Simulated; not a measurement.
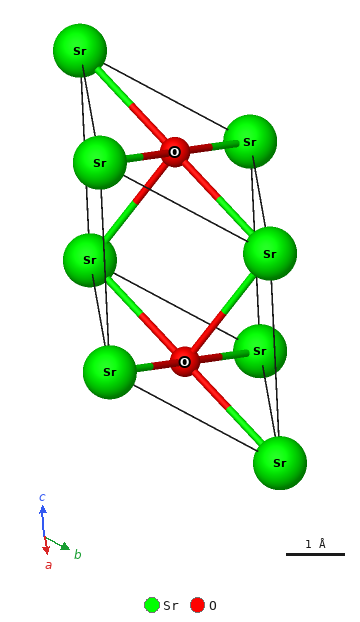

The structure (ball-and-stick view of the reduced cell, seen at an oblique angle).

## SrO: field-gradient calculation

SrO (I4/mmm, 2 atoms in the cell), computed with DFT, PBE, PAW with the program's default frozen-core files, scalar-relativistic, no spin polarisation.

The structure derives from an entry of the Crystallography Open Database. It belongs to a series of runs on one base structure; here: zz strain of +2 %, PAW files.

### Log
```
Sr: output.efg is read without spin–orbit coupling, which moves field gradients at and beside such atoms by some per cent and up to a factor of two; PAW files take it under magnetization.noncollinear and magnetization.spin_orbit
Engine: dft, x86_64-unknown-linux-gnu
Pseudopotentials: kind: paw
Pseudopotential: Sr, paw, valence charge 10, recommended cutoff 420 eV (normal), Sr.paw
Pseudopotential: O, paw, valence charge 6, recommended cutoff 420 eV (normal), O.paw
Functional definition: PBE
  parameter kappa = 0.804
  parameter beta = 0.06672455060314922
  exchange = pbe_x(kappa = kappa, mu = beta*pi^2/3)
  correlation = pbe_c(beta = beta)
Crystal: 2 atoms, lattice volume = 34.620 Å³
Basis set: ecut = 420 eV, 661 PW (Γ), exchange–correlation on 50×50×50 points (8 copies of the dense FFT grid, shifted against one another)
Bands: 12, of which v1, the nominal top of the filled ones, is band 8 counted from 1 (7 counted from 0)
Symmetry: 16 space group operations
Space group: I4/mmm (ITA 139), of the structure as read, at distance tolerance 3.3e-5 Å
k-points: 59 of 512
Non-local potential: Sr, projectors of the file, l = 0: 3, l = 1: 2, l = 2: 2
Non-local potential: O, projectors of the file, l = 0: 2, l = 1: 2, l = 2: 1
PAW form: soft (Blöchl's): semilocal exchange-correlation on the pseudo side does not see the compensation charge
PAW one-centre angular grid: Sr, 110 points (default); XC on 64 Gauss nodes
PAW one-centre angular grid: O, 110 points (default); XC on 64 Gauss nodes
Initial density: superposition of atomic densities (neutral atoms: chi_scale 0, normalization atom), corrected by the library's trained network
Initial wavefunctions: pseudopotential atomic-orbital guess
Functional: x = pbe(κ = 0.804, μ = 0.2195149727645171), c = pbe(β = 0.06672455060314922)
SCF iter   1: F=—  HF=-4114.622799 eV  |F-HF|=—  |Δ(HF+E_count)|=         —  Δρ=3.67e-4  dr2=8.17e-6  ethr=1.77e-3  ⟨swp⟩=9.0  Hψ=5711  notcnv=0
preconditioner: auto → none  [insulator: Δε(μ)=3.269 eV  Ē_g=16.118 eV  σ=0.020 eV  W_gap=1.00  n_scr=10 (ndim 8)  ℏωp=23.6 eV  f_vac=0.000  D(μ)=0.00/eV (n_scr^D=0)  ε∞_Penn≈3.1]
SCF iter   2: F=—  HF=-4114.623929 eV  |F-HF|=—  |Δ(HF+E_count)|=   1.13e-3  Δρ=4.11e-4  dr2=6.39e-5  ethr=5.10e-8  ⟨swp⟩=4.3  Hψ=2612  notcnv=0
SCF iter   3: F=—  HF=-4114.623961 eV  |F-HF|=—  |Δ(HF+E_count)|=   3.25e-5  Δρ=1.34e-4  dr2=3.09e-6  ethr=5.10e-8  ⟨swp⟩=2.0  Hψ=1122  notcnv=0
SCF iter   4: F=—  HF=-4114.623979 eV  |F-HF|=—  |Δ(HF+E_count)|=   1.72e-5  Δρ=5.65e-5  dr2=5.95e-7  ethr=1.93e-8  ⟨swp⟩=3.0  Hψ=1170  notcnv=0
SCF iter   5: F=—  HF=-4114.623980 eV  |F-HF|=—  |Δ(HF+E_count)|=   1.05e-6  Δρ=2.22e-5  dr2=1.47e-7  ethr=3.72e-9  ⟨swp⟩=2.6  Hψ=1133  notcnv=0
SCF iter   6: F=-4114.623980 eV  HF=-4114.623980 eV  |F-HF|=2.59e-8  |Δ(HF+E_count)|=   3.62e-8  Δρ=8.68e-6  dr2=3.00e-8  ethr=6.25e-10  ⟨swp⟩=9.1  Hψ=4181  notcnv=0
SCF 1 converged in 6 iterations: F = -4114.623980 eV  dr2 = 3.00e-8
  greatest PAW one-centre occupation: 0.987 electrons in one spin orbital (limit 2), on the Sr atom at site 0 (counted from 0), in its partial waves of l = 0
SCF converged after 6 iterations
Free energy (F): -4114.623980 eV
Harris-Foulkes:  -4114.623980 eV  (|F-HF|=2.59e-8)
Internal energy: -4114.623980 eV  (E = F + TS)
E sigma→0 (E₀):  -4114.623980 eV
Fermi energy:    9.400293 eV
--- Per-component energies (eV) ---
  E_band       = -61.505415
  E_kinetic    = 422.615415
  E_local      = -873.004646  (includes V_loc(G=0)·N_el)
  E_nonlocal   = 250.112790
  E_hartree    = 236.826715
  E_xc         = -249.269885
  E_vxc        = -259.023734  (∫ρ·V_xc dr)
  E_paw        = -2852.309324  (= ΣΔE_a)
  E_vpaw       = -75.858685  (= ΣTr[D̂ρ^β])
  E_aug_tail   = 0.002394  (compensation charges beyond the density's cutoff)
  E_ewald      = -1049.597439
  E_smearing   = -0.000000  (= −TS)
  E_closure    = 0.000000  (closes the sum)
  Σ components = -4114.623980   (vs F -4114.623980, Δ=0.00e0)
--- Forces (eV/Å), atoms counted from 1 ---
  atom   1  Sr    -0.00000000     0.00000000     0.00000000
  atom   2  O      0.00000000     0.00000000    -0.00000000
  max |Σ_I F_I| component: 2.21e-29 eV/Å
--- Stress (GPa, compression-positive) ---
        1.928550       0.000000       0.000000
        0.000000       1.928550       0.000000
        0.000000       0.000000      -0.404441
  P = ⅓ Tr σ = 1.1509 GPa (11.509 kbar)
--- PAW observables at the nuclei: V_zz in 10²¹ V/m², potentials from the cell's mean, atoms counted from 1 ---
  atom   1  Sr V_zz =    +1.957322   η = 0.0000   by run symmetry: allowed
            electrostatic potential = -5511.322877 V   contact ρ = 401066.872096 e/Å³
  atom   2  O  V_zz =    +0.626855   η = 0.0000   by run symmetry: allowed
            electrostatic potential = -625.763395 V   contact ρ = 2157.294896 e/Å³
--- Band table (eV; the first three rows and the last of 59) ---
  k-point 0: bands = ["-24.6336", "-7.3037", "-6.3017", "-6.2866", "-6.2866", "7.6962", "7.7588", "7.7588", "11.6045", "13.8595", "14.0075", "14.0075"]
  k-point 1: bands = ["-24.6151", "-7.6630", "-6.3119", "-6.2959", "-5.9775", "7.2931", "7.5372", "7.5693", "12.2931", "13.7929", "14.2165", "14.2970"]
  k-point 2: bands = ["-24.5702", "-8.2178", "-6.3458", "-6.3180", "-5.5346", "6.4933", "7.1405", "7.1581", "13.6703", "13.8546", "15.0312", "15.0867"]
  k-point 58: bands = ["-24.4752", "-7.2677", "-7.2056", "-6.6139", "-6.6139", "7.2251", "7.6725", "7.6725", "11.1059", "15.4427", "17.8550", "17.8619"]
```

### File rho_z.tsv
```
# z_ang	rho[e/angstrom^3]
# format = dft-planar-average/11
# lattice	0.000000000	2.569800000	2.621196000
# lattice	2.569800000	0.000000000	2.621196000
# lattice	2.569800000	2.569800000	0.000000000
# sites	2
# site	38	0.000000000	0.000000000	0.000000000
# site	8	2.569800000	2.569800000	2.621196000
0.000000	5.582654e-1
0.145370	5.553839e-1
0.290740	5.411900e-1
0.436110	5.058856e-1
0.581479	4.483260e-1
0.726849	3.819024e-1
0.872219	3.281161e-1
1.017589	3.062647e-1
1.162959	3.291215e-1
1.308329	3.975225e-1
1.453698	4.922949e-1
1.599068	5.801701e-1
1.744438	6.316828e-1
1.889808	6.316828e-1
2.035178	5.801701e-1
2.180548	4.922949e-1
2.325917	3.975225e-1
2.471287	3.291215e-1
2.616657	3.062647e-1
2.762027	3.281161e-1
2.907397	3.819024e-1
3.052767	4.483260e-1
3.198136	5.058856e-1
3.343506	5.411900e-1
3.488876	5.553839e-1
```

### File v_z.tsv
```
# z_ang	v_es[eV]	v_tot[eV]
# format = dft-planar-average/11
# xc	pbe
# density_cutoff_ev	1680
# datasets	Sr=:simpson_from_first_knot:soft	O=:simpson_from_first_knot:soft
# lattice	0.000000000	2.569800000	2.621196000
# lattice	2.569800000	0.000000000	2.621196000
# lattice	2.569800000	2.569800000	0.000000000
# sites	2
# site	38	0.000000000	0.000000000	0.000000000
# site	8	2.569800000	2.569800000	2.621196000
0.000000	-9.310374e0	-2.028886e1
0.145370	-8.580639e0	-1.948713e1
0.290740	-6.507013e0	-1.721573e1
0.436110	-3.476832e0	-1.390927e1
0.581479	-2.765404e-2	-1.015959e1
0.726849	3.214244e0	-6.639122e0
0.872219	5.811657e0	-3.827454e0
1.017589	7.274873e0	-2.248932e0
1.162959	7.541003e0	-1.976597e0
1.308329	7.283028e0	-2.314138e0
1.453698	6.889368e0	-2.820824e0
1.599068	6.471937e0	-3.329665e0
1.744438	6.202264e0	-3.644086e0
1.889808	6.202264e0	-3.644086e0
2.035178	6.471937e0	-3.329665e0
2.180548	6.889368e0	-2.820824e0
2.325917	7.283028e0	-2.314138e0
2.471287	7.541003e0	-1.976597e0
2.616657	7.274873e0	-2.248932e0
2.762027	5.811657e0	-3.827454e0
2.907397	3.214244e0	-6.639122e0
3.052767	-2.765404e-2	-1.015959e1
3.198136	-3.476832e0	-1.390927e1
3.343506	-6.507013e0	-1.721573e1
3.488876	-8.580639e0	-1.948713e1
```

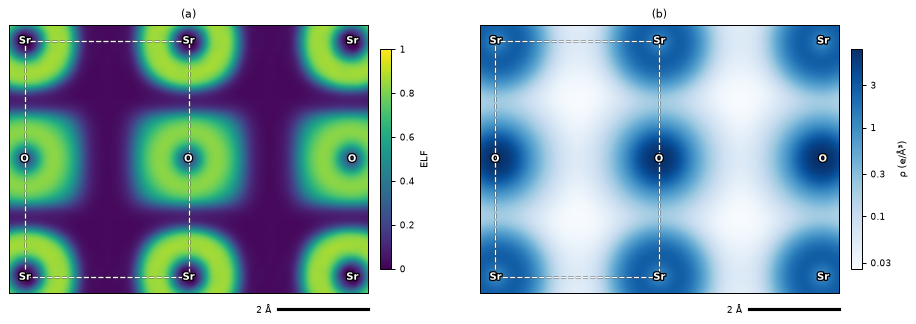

(a) ELF; (b) valence pseudo-density on the (100) plane of the conventional cell. Atoms in the plane: Sr and O. Sr–O (2.62 Å): the density is about 0.21 e/Å³ at the midpoint; the ELF is about 0.10 at the midpoint, as expected for two separate closed shells. Away from the nuclei the density in this plane falls to 0.03 e/Å³ at its lowest. The strong features right at Sr lie inside the PAW spheres (semicore, d or f shells) and say nothing about bonding. In a PAW calculation such maps are meaningful between the atoms, not at the nuclei.

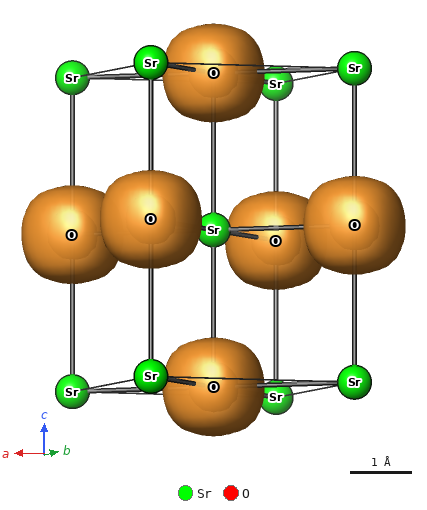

Isosurface of the electron localisation function at 0.75 (orange), seen at an oblique angle. Core shells and regions of very low density are left out. Sticks mark near contacts. The outline is the cell set on symmetry axes. Values along the shortest contacts: Sr–O (2.62 Å): the ELF is about 0.10 at the midpoint (a closed-shell, largely ionic contact).

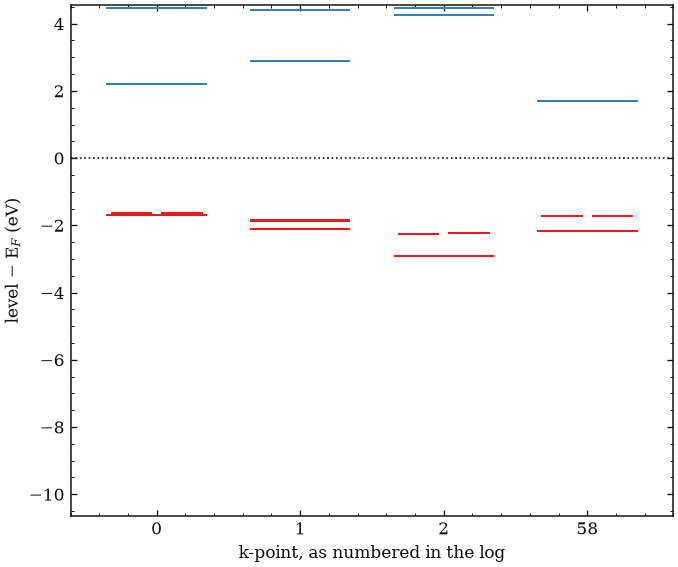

Kohn–Sham levels near the Fermi level (dotted) at the few k-points that the log prints; levels within 0.02 eV of each other stand side by side. Among these points the highest filled and lowest empty levels are 3.35 eV apart; the gap on the full mesh, 3.28 eV, has an edge at a point that isn't printed.

This output came from the following input.

### Input file
```yaml
crystal:
  lattice:
    - [0.0, 2.5698, 2.621196]
    - [2.5698, 0.0, 2.621196]
    - [2.5698, 2.5698, 0.0]
  atoms:
    - { symbol: Sr, position: [0.0, 0.0, 0.0] }
    - { symbol: O, position: [0.5, 0.5, 0.5] }
kpoints:
  mp_grid: { grid: [8, 8, 8] }
scf:
  occupations: { method: fermi_dirac, width: 0.02 }
hamiltonian:
  xc: pbe
  pseudopotentials: { kind: paw }
output:
  forces: true
  stress: true
  eigenvalues: true
  efg: { contact_densities: true }
  write_density: true
  write_potential: true
  elf: true
  volumetric_format: npy
```

Launched with:
```bash
dft run input.yaml --threads 1 --pin off --max-ram 3072MiB --backend cpu --events-out ev --progress --plain --runs-dir out
```

### Results in brief

| quantity | value |
| --- | --- |
| outcome | converged |
| space group (tolerance 0.01 Å) | I4/mmm (139) |
| electrons treated | 16 |
| free energy | −4114.6240 eV |
| Fermi energy | 9.400 eV |
| gap on the k-point mesh | 3.28 eV |
| pressure | 1.15 GPa |
| field gradient V_zz (10²¹ V/m²) | Sr 1.96, O 0.63 |
| largest force (length of the vector) | under 0.001 eV/Å |
| hardware | 1 thread of Intel Xeon (Sapphire Rapids), 64 GiB of memory available, shared host |
| wall time | 2.9 s |
| peak memory | 0.38 GiB |

### Remarks

Warnings of the run: the field gradients leave out spin–orbit coupling.
